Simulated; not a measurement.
# Single-point calculation, with input and output: CH$_{3}$ClF$_{3}$NW

The run: single-point calculation of CH$_{3}$ClF$_{3}$NW. Method and program: RKS PBE0-D4/def2-TZVPP.

The geometry comes from this level: PBE0-D4/def2-TZVP.

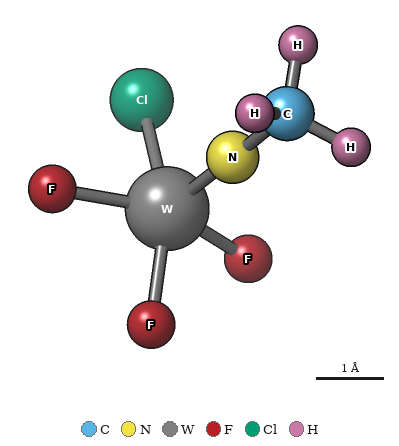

*The input geometry (ball-and-stick view, seen at a tilt). Sticks mark near contacts.*

Key numbers

| quantity | value |
| --- | --- |
| outcome | converged |
| total energy | −25071.9272 eV |
| mean-field energy | −25071.6957 eV |
| dispersion energy | −0.2315 eV |
| SCF solution under orbital rotations | stable |
| HOMO | −8.89 eV |
| LUMO | −3.27 eV |
| hardware | 4 threads of Arm Neoverse V1, 23 GiB of memory available, shared host |
| wall time | 6.5 s (CPU time 24 s) |
| peak memory | 0.98 GiB |

Input
```yaml
crystal:
  periodic: [false, false, false]
  atoms:
    - {symbol: C, position_ang: [0.514231, -1.711432, -0.064734]}
    - {symbol: N, position_ang: [0.073526, -0.368698, -0.011159]}
    - {symbol: W, position_ang: [-0.436056, 1.253140, 0.051550]}
    - {symbol: F, position_ang: [-2.302526, 1.205219, 0.143219]}
    - {symbol: F, position_ang: [-0.690118, 1.704495, -1.740993]}
    - {symbol: F, position_ang: [-0.509907, 1.621197, 1.879278]}
    - {symbol: Cl, position_ang: [1.532000, 2.434848, -0.017385]}
    - {symbol: H, position_ang: [1.606531, -1.735140, -0.115596]}
    - {symbol: H, position_ang: [0.188695, -2.249417, 0.829383]}
    - {symbol: H, position_ang: [0.106723, -2.205313, -0.950662]}
basis:
  gaussian: {orbitals: def2-TZVPP}
hamiltonian: {xc: pbe0, dispersion: d4}
output: {orbitals: {seedname: orbitals}}
```

Launch command:
```bash
dft run in.yaml --threads 4 --pin off --events-out ev --progress --plain --max-ram 11315MiB
```

What the program printed
```
Functional definition: PBE0
  name "PBE0"
  cite "Adamo & Barone, J. Chem. Phys. 110, 6158 (1999) doi:10.1063/1.478522"
  cite "Perdew, Burke & Ernzerhof, Phys. Rev. Lett. 77, 3865 (1996) doi:10.1103/PhysRevLett.77.3865"
  parent pbe
  parameter a = 0.25
  parameter kappa = 0.804
  parameter beta = 0.06672455060314922
  exchange = (1 - a)*pbe_x(kappa = kappa, mu = beta*pi^2/3) + a*exact_x
  correlation = pbe_c(beta = beta)
1705 factors; their error is unknown
mean field evaluation 1: about -25054.7274 eV, gradient 9.7e1 eV
mean field evaluation 2: about -24919.3308 eV, gradient 2.8e2 eV
mean field evaluation 4: about -25070.1615 eV, gradient 2.8e1 eV
mean field evaluation 8: about -25071.6189 eV, gradient 2.1e-1 eV
mean field evaluation 16: about -25071.6957 eV, gradient 3.0e-4 eV
mean field -25071.69570227 eV, -921.3678228528 hartree, gradient 8.7e-5 eV, S^2 0.000000; 0 other end points of the search recorded, 0 dependent functions left out
reference -25071.69573621 eV, -921.3678241001 hartree; 37, 37 occupied and 258, 258 virtual orbitals, 1705 factors
Total energy: -25071.92719883 eV, -921.3763301944 hartree
```

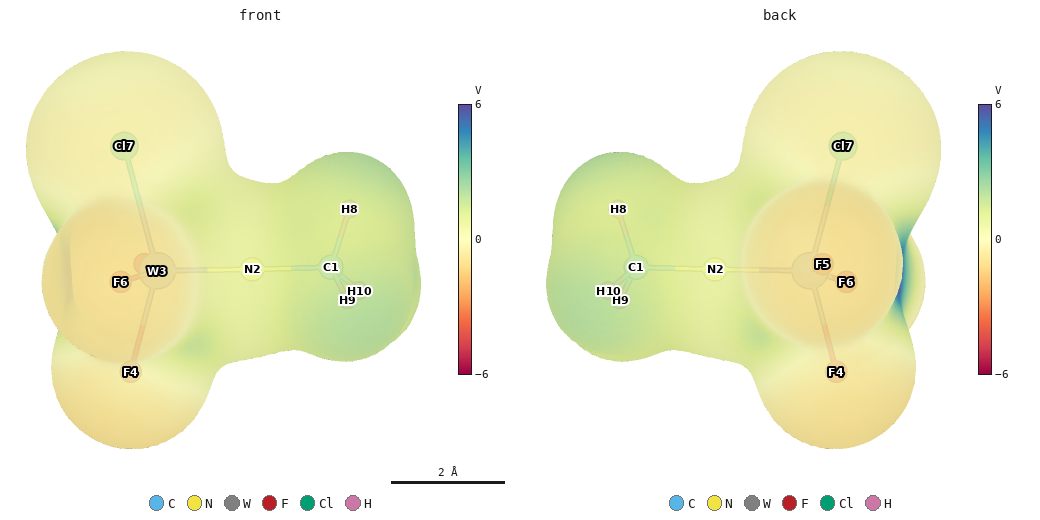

*The electrostatic potential painted on the density surface at 0.004 e/bohr³, seen face on and from behind; the colour scale runs from red (negative) to blue (positive).*

A positive charge is drawn to the negative regions and a negative charge to the positive ones.

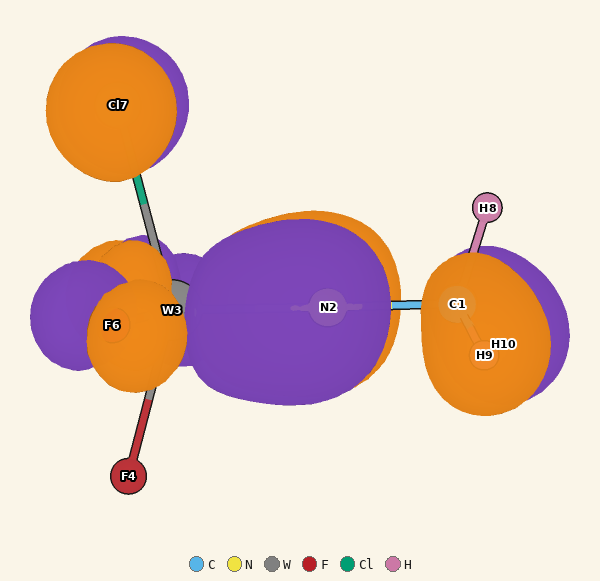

*One frontier orbital at ±0.1 Å⁻³ᐟ² (orange and purple are the two phases), seen face on.*

The HOMO−1, at −9.18 eV. By Hirshfeld shares it lies mainly on N2 (40 %), W3 (15 %), C1 (10 %), F5 (10 %) and F6 (10 %).

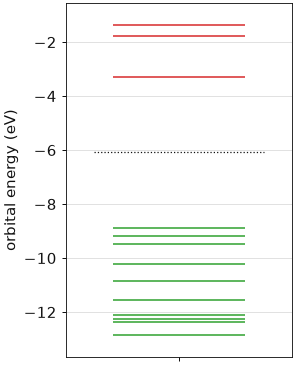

*Orbital energies near the frontier; the dotted line parts filled from empty levels, and levels within 0.02 eV of each other stand side by side.*

Highest filled −8.89 eV, lowest empty −3.27 eV, 5.62 eV apart.
